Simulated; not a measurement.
# How lithium reflects light

Lithium (Li), space group Im3̄m (No. 229); a = 3.509 Å. The run used PBE, for independent particles, on a mesh of 14 × 14 × 14 k-points. The carriers enter as a Drude term with a damping of 0.05 eV, which is set by hand.

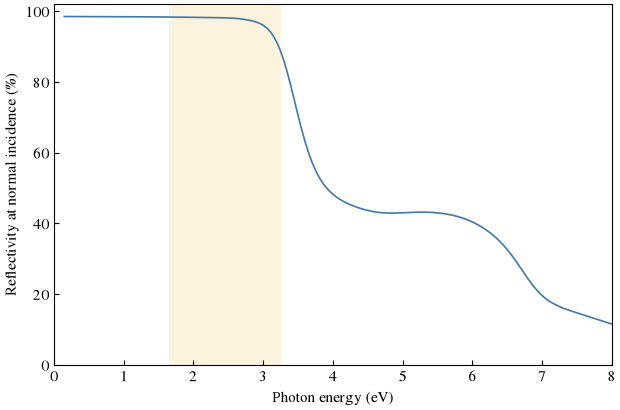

At 0.5 eV the metal reflects 98 % of the light. Within the visible range (shaded) the value runs between 88 and 98 %. Reflectivity falls under one half at 4.0 eV. The carriers alone would have a plasma energy of 6.6 eV; transitions between bands shape the curve as well.

Local fields are left out.

Unless a measurement is named, the values are calculated.

Measured cost: 2 s on 4 threads of Intel Xeon Platinum 8488C (Sapphire Rapids), shared host (SCF and optical response, PBE, Li, 1 atom, k-mesh 12×12×12, cutoff 420 eV, dense mesh 14×14×14).
